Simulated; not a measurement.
# Run report: Tl, geometry relaxation (part 1 of 2)

System: Tl (P6₃/mmc, 2 atoms in the cell).
Method: DFT PBE, scalar-relativistic, plane waves, PAW, no spin polarisation.

The structure derives from an entry of the Crystallography Open Database. Figures and captions count atoms from 1; the log counts them from 0 in places.

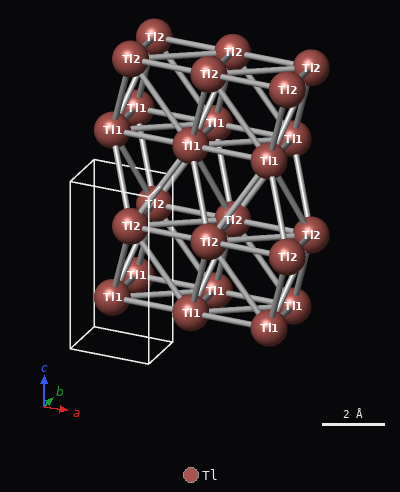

Fig. 1: The structure as given in the input (ball-and-stick view of the cell of the calculation, repeated 3 × 2 × 2, seen slightly off an axis; atoms are numbered from 1 in the order of the input).

### Key numbers

```json
{"quantity": "outcome", "value": "converged"}
{"quantity": "space group (tolerance 0.01 Å)", "value": "P6₃/mmc (194)"}
{"quantity": "electrons treated", "value": "26"}
{"quantity": "free energy", "value": "−22888.3052 eV"}
{"quantity": "Fermi energy", "value": "9.145 eV"}
{"quantity": "gap on the k-point mesh", "value": "none (metallic)"}
{"quantity": "pressure", "value": "−0.02 GPa"}
{"quantity": "final volume", "value": "62.90 Å³"}
{"quantity": "largest force (length of the vector) at the end", "value": "under 0.001 eV/Å"}
{"quantity": "final cell", "value": "a = 3.612 Å, b = 3.612 Å, c = 5.565 Å, α = 90.00°, β = 90.00°, γ = 120.00°"}
{"quantity": "hardware", "value": "1 thread of Intel Xeon (Sapphire Rapids), 64 GiB of memory available, shared host"}
{"quantity": "wall time", "value": "29 s"}
{"quantity": "peak memory", "value": "0.47 GiB"}
```

### Remarks

Spin–orbit coupling is left out, which matters for Tl.

### Input
```yaml
crystal:
  lattice:
    - [3.456, 0.0, 0.0]
    - [-1.728, 2.9929837955, 0.0]
    - [0.0, 0.0, 5.525]
  atoms:
    - { symbol: Tl, position: [0.3333333333, 0.6666666667, 0.25] }
    - { symbol: Tl, position: [0.6666666667, 0.3333333333, 0.75] }
basis:
  ecutwfc: 420
kpoints:
  mp_grid: { grid: [15, 15, 8] }
hamiltonian:
  xc: pbe
scf:
  occupations: { method: gaussian, width: 0.1 }
output:
  forces: true
  stress: true
  eigenvalues: true
  write_density: true
  write_potential: true
  elf: true
  volumetric_format: npy
relax:
  adjacent_minimum: "off"
  f_tol: 0.005
  max_steps: 80
  cell: { stress_tol: 0.05 }
```

Launched with:
```bash
dft run input.yaml --threads 1 --pin off --max-ram 2560MiB --backend cpu --events-out ev --progress --plain --runs-dir out
```

### Output
```
Engine: dft, x86_64-unknown-linux-gnu
Pseudopotentials: kind: paw
Pseudopotential: Tl, paw, valence charge 13, recommended cutoff 420 eV (normal), Tl.paw
Functional definition: PBE
  parameter kappa = 0.804
  parameter beta = 0.06672455060314922
  exchange = pbe_x(kappa = kappa, mu = beta*pi^2/3)
  correlation = pbe_c(beta = beta)
Crystal: 2 atoms, lattice volume = 57.149 Å³
Basis set: ecut = 420 eV, 1105 PW (Γ), exchange–correlation on 48×48×80 points (8 copies of the dense FFT grid, shifted against one another)
Bands: 17, of which v1, the nominal top of the filled ones, is band 13 counted from 1 (12 counted from 0)
Symmetry: 24 space group operations
Space group: P63/mmc (ITA 194), of the structure as read, at distance tolerance 3.9e-5 Å
k-points: 135 of 1800
Non-local potential: Tl, projectors of the file, l = 0: 2, l = 1: 2, l = 2: 2, l = 3: 1
PAW form: soft (Blöchl's): semilocal exchange-correlation on the pseudo side does not see the compensation charge
PAW one-centre angular grid: Tl, 590 points (default); XC on 64 Gauss nodes
Initial density: superposition of atomic densities (neutral atoms: chi_scale 0, normalization atom), corrected by the library's trained network
Initial wavefunctions: pseudopotential atomic-orbital guess
Functional: x = pbe(κ = 0.804, μ = 0.2195149727645171), c = pbe(β = 0.06672455060314922)
SCF iter   1: F=—  HF=-22888.253859 eV  |F-HF|=—  |Δ(HF+E_count)|=         —  Δρ=5.66e-4  dr2=1.88e-4  ethr=1.77e-3  ⟨swp⟩=5.9  Hψ=11235  notcnv=0
preconditioner: auto → Kerker (q_TF=auto, 2.393 Å⁻¹)  [metal: Δε(μ)=0.022 eV  Ē_g=13.774 eV  σ=0.100 eV  W_gap=0.12  n_scr=22 (ndim 8)  ℏωp=25.0 eV  f_vac=0.000  D(μ)=0.95/eV (n_scr^D=2)]
SCF iter   2: F=—  HF=-22888.252181 eV  |F-HF|=—  |Δ(HF+E_count)|=   1.68e-3  Δρ=3.60e-4  dr2=7.64e-5  ethr=7.23e-7  ⟨swp⟩=2.5  Hψ=5008  notcnv=0
SCF iter   3: F=—  HF=-22888.252223 eV  |F-HF|=—  |Δ(HF+E_count)|=   4.21e-5  Δρ=1.30e-4  dr2=1.36e-5  ethr=2.94e-7  ⟨swp⟩=2.0  Hψ=2582  notcnv=0
SCF iter   4: F=—  HF=-22888.252223 eV  |F-HF|=—  |Δ(HF+E_count)|=   2.74e-7  Δρ=4.76e-5  dr2=7.83e-7  ethr=5.25e-8  ⟨swp⟩=3.0  Hψ=4034  notcnv=0
iter 5 did not close the SCF: its close was put off for the readings that it lacked (scf_convergence_deferred on its scf_iter line)
SCF iter   5: F=-22888.252223 eV  HF=-22888.252223 eV  |F-HF|=3.19e-8  |Δ(HF+E_count)|=   5.26e-7  Δρ=1.17e-5  dr2=6.43e-8  ethr=3.01e-9  ⟨swp⟩=2.0  Hψ=4029  notcnv=0
SCF iter   6: F=-22888.252223 eV  HF=-22888.252223 eV  |F-HF|=7.14e-9  |Δ(HF+E_count)|=   4.41e-9  Δρ=4.40e-6  dr2=9.91e-9  ethr=2.47e-10  ⟨swp⟩=5.1  Hψ=12695  notcnv=0
SCF 1 converged in 6 iterations: F = -22888.252223 eV  dr2 = 9.91e-9
  greatest PAW one-centre occupation: 0.962 electrons in one spin orbital (limit 2), on the Tl atom at site 1 (counted from 0), in its partial waves of l = 2
relax step   1: F+E_penalty+E_count = -22888.25222313 eV  Δ(F+E_penalty+E_count) = +0.000e0 eV  max|allowed force component| = 9.252e-18 eV/Å  Δτ_max = 0.0000 Å  P = +3.201 GPa  Ω = 57.149 Å³  (6 SCF iters, dr2 threshold 1.00e-7 eV, accepted)
Crystal: 2 atoms, lattice volume = 61.710 Å³
Basis set: ecut = 420 eV, 1201 PW (Γ), exchange–correlation on 48×48×80 points (8 copies of the dense FFT grid, shifted against one another)
Initial density: handed on by an earlier stage of this run
Initial wavefunctions: those handed on with the density
iter 1 solved again at ethr=6.87e-6 eV; its pass at ethr=3.10e-3 eV (dr2=1.79e-3 eV) is discarded
SCF iter   1: F=—  HF=-22888.301135 eV  |F-HF|=—  |Δ(HF+E_count)|=         —  Δρ=1.44e-3  dr2=1.94e-3  ethr=6.87e-6  ⟨swp⟩=1.9  Hψ=14866  notcnv=0
preconditioner: auto → Kerker (q_TF=auto, 2.362 Å⁻¹)  [metal: Δε(μ)=0.049 eV  Ē_g=13.498 eV  σ=0.100 eV  W_gap=0.26  n_scr=22 (ndim 8)  ℏωp=24.1 eV  f_vac=0.000  D(μ)=0.99/eV (n_scr^D=2)]
SCF iter   2: F=—  HF=-22888.300621 eV  |F-HF|=—  |Δ(HF+E_count)|=   5.14e-4  Δρ=8.45e-4  dr2=6.13e-4  ethr=6.87e-6  ⟨swp⟩=2.0  Hψ=3968  notcnv=0
SCF iter   3: F=—  HF=-22888.300455 eV  |F-HF|=—  |Δ(HF+E_count)|=   1.66e-4  Δρ=2.22e-4  dr2=3.00e-5  ethr=2.36e-6  ⟨swp⟩=3.0  Hψ=4180  notcnv=0
SCF iter   4: F=—  HF=-22888.300452 eV  |F-HF|=—  |Δ(HF+E_count)|=   2.65e-6  Δρ=3.47e-5  dr2=4.96e-7  ethr=1.15e-7  ⟨swp⟩=2.0  Hψ=4053  notcnv=0
SCF iter   5: F=-22888.300453 eV  HF=-22888.300453 eV  |F-HF|=2.64e-8  |Δ(HF+E_count)|=   7.69e-7  Δρ=6.20e-6  dr2=2.02e-8  ethr=7.69e-10  ⟨swp⟩=8.9  Hψ=16099  notcnv=0
SCF 2 converged in 5 iterations: F = -22888.300453 eV  dr2 = 2.02e-8
relax step   2: F+E_penalty+E_count = -22888.30045324 eV  Δ(F+E_penalty+E_count) = -4.823e-2 eV  max|allowed force component| = 3.932e-17 eV/Å  Δτ_max = 0.0000 Å  P = +0.468 GPa  Ω = 61.710 Å³  energy of the carried Pulay correction = -1.243e-3 eV  (5 SCF iters, dr2 threshold 2.00e-7 eV, accepted)
Crystal: 2 atoms, lattice volume = 62.606 Å³
Basis set: ecut = 420 eV, 1213 PW (Γ), exchange–correlation on 48×48×80 points (8 copies of the dense FFT grid, shifted against one another)
iter 1 solved again at ethr=2.82e-7 eV; its pass at ethr=3.10e-3 eV (dr2=7.34e-5 eV) is discarded
SCF iter   1: F=—  HF=-22888.302550 eV  |F-HF|=—  |Δ(HF+E_count)|=         —  Δρ=2.66e-4  dr2=6.91e-5  ethr=2.82e-7  ⟨swp⟩=2.3  Hψ=15348  notcnv=0
preconditioner: auto → Kerker (q_TF=auto, 2.357 Å⁻¹)  [metal: Δε(μ)=0.040 eV  Ē_g=13.418 eV  σ=0.100 eV  W_gap=0.22  n_scr=22 (ndim 8)  ℏωp=23.9 eV  f_vac=0.000  D(μ)=0.92/eV (n_scr^D=2)]
SCF iter   2: F=—  HF=-22888.302531 eV  |F-HF|=—  |Δ(HF+E_count)|=   1.94e-5  Δρ=1.62e-4  dr2=2.39e-5  ethr=2.66e-7  ⟨swp⟩=2.0  Hψ=3941  notcnv=0
SCF iter   3: F=—  HF=-22888.302525 eV  |F-HF|=—  |Δ(HF+E_count)|=   5.25e-6  Δρ=4.40e-5  dr2=1.57e-6  ethr=9.21e-8  ⟨swp⟩=2.7  Hψ=4094  notcnv=0
SCF iter   4: F=-22888.302526 eV  HF=-22888.302526 eV  |F-HF|=2.69e-8  |Δ(HF+E_count)|=   6.85e-8  Δρ=8.28e-6  dr2=4.66e-8  ethr=7.69e-10  ⟨swp⟩=5.6  Hψ=14053  notcnv=0
SCF 3 converged in 4 iterations: F = -22888.302526 eV  dr2 = 4.66e-8
  greatest PAW one-centre occupation: 0.963 electrons in one spin orbital (limit 2), on the Tl atom at site 1 (counted from 0), in its partial waves of l = 2
relax step   3: F+E_penalty+E_count = -22888.30252558 eV  Δ(F+E_penalty+E_count) = -2.072e-3 eV  max|allowed force component| = 3.701e-17 eV/Å  Δτ_max = 0.0000 Å  P = +0.079 GPa  Ω = 62.606 Å³  energy of the carried Pulay correction = -1.469e-3 eV  (4 SCF iters, dr2 threshold 2.00e-7 eV, accepted)
Crystal: 2 atoms, lattice volume = 63.020 Å³
Basis set: ecut = 420 eV, 1231 PW (Γ), exchange–correlation on 48×48×80 points (8 copies of the dense FFT grid, shifted against one another)
iter 1 solved again at ethr=1.12e-7 eV; its pass at ethr=3.10e-3 eV (dr2=2.91e-5 eV) is discarded
SCF iter   1: F=—  HF=-22888.303198 eV  |F-HF|=—  |Δ(HF+E_count)|=         —  Δρ=1.58e-4  dr2=2.52e-5  ethr=1.12e-7  ⟨swp⟩=2.8  Hψ=15344  notcnv=0
preconditioner: auto → Kerker (q_TF=auto, 2.354 Å⁻¹)  [metal: Δε(μ)=0.028 eV  Ē_g=13.386 eV  σ=0.100 eV  W_gap=0.15  n_scr=22 (ndim 8)  ℏωp=23.9 eV  f_vac=0.000  D(μ)=0.84/eV (n_scr^D=2)]
SCF iter   2: F=—  HF=-22888.303193 eV  |F-HF|=—  |Δ(HF+E_count)|=   4.66e-6  Δρ=1.07e-4  dr2=1.14e-5  ethr=9.71e-8  ⟨swp⟩=1.0  Hψ=2295  notcnv=0
SCF iter   3: F=—  HF=-22888.303192 eV  |F-HF|=—  |Δ(HF+E_count)|=   1.07e-6  Δρ=2.44e-5  dr2=6.48e-7  ethr=4.40e-8  ⟨swp⟩=2.0  Hψ=4037  notcnv=0
SCF iter   4: F=-22888.303192 eV  HF=-22888.303192 eV  |F-HF|=1.02e-8  |Δ(HF+E_count)|=   5.37e-8  Δρ=6.04e-6  dr2=2.30e-8  ethr=4.13e-10  ⟨swp⟩=8.1  Hψ=15505  notcnv=0
SCF 4 converged in 4 iterations: F = -22888.303192 eV  dr2 = 2.30e-8
relax step   4: F+E_penalty+E_count = -22888.30319226 eV  Δ(F+E_penalty+E_count) = -6.667e-4 eV  max|allowed force component| = 5.089e-17 eV/Å  Δτ_max = 0.0000 Å  P = -0.079 GPa  Ω = 63.020 Å³  energy of the carried Pulay correction = -1.572e-3 eV  (4 SCF iters, dr2 threshold 1.07e-7 eV, accepted)
Crystal: 2 atoms, lattice volume = 62.901 Å³
Basis set: ecut = 420 eV, 1207 PW (Γ), exchange–correlation on 48×48×80 points (8 copies of the dense FFT grid, shifted against one another)
iter 1 solved again at ethr=9.17e-8 eV; its pass at ethr=3.10e-3 eV (dr2=2.38e-5 eV) is discarded
SCF iter   1: F=—  HF=-22888.303814 eV  |F-HF|=—  |Δ(HF+E_count)|=         —  Δρ=1.43e-4  dr2=1.76e-5  ethr=9.17e-8  ⟨swp⟩=2.4  Hψ=15456  notcnv=0
preconditioner: auto → Kerker (q_TF=auto, 2.355 Å⁻¹)  [metal: Δε(μ)=0.021 eV  Ē_g=13.386 eV  σ=0.100 eV  W_gap=0.12  n_scr=22 (ndim 8)  ℏωp=23.9 eV  f_vac=0.000  D(μ)=0.74/eV (n_scr^D=2)]
SCF iter   2: F=—  HF=-22888.303813 eV  |F-HF|=—  |Δ(HF+E_count)|=   2.49e-7  Δρ=9.93e-5  dr2=9.10e-6  ethr=6.76e-8  ⟨swp⟩=1.0  Hψ=2295  notcnv=0
SCF iter   3: F=—  HF=-22888.303814 eV  |F-HF|=—  |Δ(HF+E_count)|=   4.63e-7  Δρ=2.20e-5  dr2=5.66e-7  ethr=3.50e-8  ⟨swp⟩=1.6  Hψ=3062  notcnv=0
SCF iter   4: F=-22888.303814 eV  HF=-22888.303814 eV  |F-HF|=4.98e-9  |Δ(HF+E_count)|=   3.53e-8  Δρ=5.54e-6  dr2=1.72e-8  ethr=6.25e-10  ⟨swp⟩=8.3  Hψ=15320  notcnv=0
SCF 5 converged in 4 iterations: F = -22888.303814 eV  dr2 = 1.72e-8
relax step   5: F+E_penalty+E_count = -22888.30381395 eV  Δ(F+E_penalty+E_count) = -6.217e-4 eV  max|allowed force component| = 3.007e-17 eV/Å  Δτ_max = 0.0000 Å  P = -0.015 GPa  Ω = 62.901 Å³  energy of the carried Pulay correction = -1.542e-3 eV  (4 SCF iters, dr2 threshold 1.62e-7 eV, accepted)
Crystal: 2 atoms, lattice volume = 62.897 Å³
Basis set: ecut = 420 eV, 1219 PW (Γ), exchange–correlation on 48×48×80 points (8 copies of the dense FFT grid, shifted against one another)
iter 1 solved again at ethr=3.13e-7 eV; its pass at ethr=3.10e-3 eV (dr2=8.14e-5 eV) is discarded
SCF iter   1: F=—  HF=-22888.303894 eV  |F-HF|=—  |Δ(HF+E_count)|=         —  Δρ=5.77e-5  dr2=2.76e-6  ethr=3.13e-7  ⟨swp⟩=3.0  Hψ=14908  notcnv=0
preconditioner: auto → Kerker (q_TF=auto, 2.355 Å⁻¹)  [metal: Δε(μ)=0.070 eV  Ē_g=13.385 eV  σ=0.100 eV  W_gap=0.36  n_scr=22 (ndim 8)  ℏωp=23.9 eV  f_vac=0.000  D(μ)=0.70/eV (n_scr^D=2)]
SCF iter   2: F=—  HF=-22888.303895 eV  |F-HF|=—  |Δ(HF+E_count)|=   9.43e-7  Δρ=4.04e-5  dr2=1.50e-6  ethr=1.06e-8  ⟨swp⟩=1.1  Hψ=2347  notcnv=0
SCF iter   3: F=—  HF=-22888.303896 eV  |F-HF|=—  |Δ(HF+E_count)|=   1.33e-7  Δρ=6.60e-6  dr2=2.85e-8  ethr=5.77e-9  ⟨swp⟩=2.0  Hψ=2918  notcnv=0
SCF iter   4: F=-22888.303896 eV  HF=-22888.303896 eV  |F-HF|=1.91e-9  |Δ(HF+E_count)|=   5.28e-9  Δρ=2.78e-6  dr2=3.32e-9  ethr=6.76e-11  ⟨swp⟩=6.3  Hψ=12121  notcnv=0
SCF 6 converged in 4 iterations: F = -22888.303896 eV  dr2 = 3.32e-9
relax step   6: F+E_penalty+E_count = -22888.30389554 eV  Δ(F+E_penalty+E_count) = -8.159e-5 eV  max|allowed force component| = 3.701e-17 eV/Å  Δτ_max = 0.0000 Å  P = -0.008 GPa  Ω = 62.897 Å³  energy of the carried Pulay correction = -1.541e-3 eV  (4 SCF iters, dr2 threshold 1.76e-8 eV, accepted)
Basis set: ecut = 420 eV, 1219 PW (Γ), exchange–correlation on 50×50×80 points (8 copies of the dense FFT grid, shifted against one another)
Initial wavefunctions: pseudopotential atomic-orbital guess (no wavefunctions were taken with the density)
iter 1 solved again at ethr=9.36e-8 eV; its pass at ethr=3.10e-3 eV (dr2=2.43e-5 eV) is discarded
SCF iter   1: F=—  HF=-22888.305211 eV  |F-HF|=—  |Δ(HF+E_count)|=         —  Δρ=1.59e-4  dr2=3.09e-6  ethr=9.36e-8  ⟨swp⟩=3.0  Hψ=17610  notcnv=0
SCF iter   2: F=—  HF=-22888.305230 eV  |F-HF|=—  |Δ(HF+E_count)|=   1.91e-5  Δρ=8.02e-5  dr2=6.10e-7  ethr=1.19e-8  ⟨swp⟩=2.1  Hψ=3562  notcnv=0
SCF iter   3: F=—  HF=-22888.305232 eV  |F-HF|=—  |Δ(HF+E_count)|=   1.35e-6  Δρ=1.45e-5  dr2=3.44e-8  ethr=2.34e-9  ⟨swp⟩=2.0  Hψ=4051  notcnv=0
SCF iter   4: F=—  HF=-22888.305232 eV  |F-HF|=—  |Δ(HF+E_count)|=   9.44e-8  Δρ=6.27e-7  dr2=3.79e-10  ethr=1.32e-10  ⟨swp⟩=3.0  Hψ=4087  notcnv=0
SCF iter   5: F=—  HF=-22888.305232 eV  |F-HF|=—  |Δ(HF+E_count)|=    0.00e0  Δρ=2.65e-7  dr2=4.55e-11  ethr=1.00e-12  ⟨swp⟩=5.1  Hψ=9954  notcnv=0
SCF iter   6: F=-22888.305232 eV  HF=-22888.305232 eV  |F-HF|=1.46e-11  |Δ(HF+E_count)|=  2.18e-11  Δρ=6.23e-8  dr2=4.58e-12  ethr=1.00e-12  ⟨swp⟩=5.0  Hψ=8508  notcnv=0
SCF 7 converged in 6 iterations: F = -22888.305232 eV  dr2 = 4.58e-12
relax step   7: F+E_penalty+E_count = -22888.30523163 eV  Δ(F+E_penalty+E_count) = -1.336e-3 eV  max|allowed force component| = 3.007e-17 eV/Å  Δτ_max = 0.0000 Å  P = -0.022 GPa  Ω = 62.897 Å³  stress off target by 2.36e-2 GPa  SCF on the basis re-selected at this cell (its energy is not comparable with the rows above)  (6 SCF iters)
```
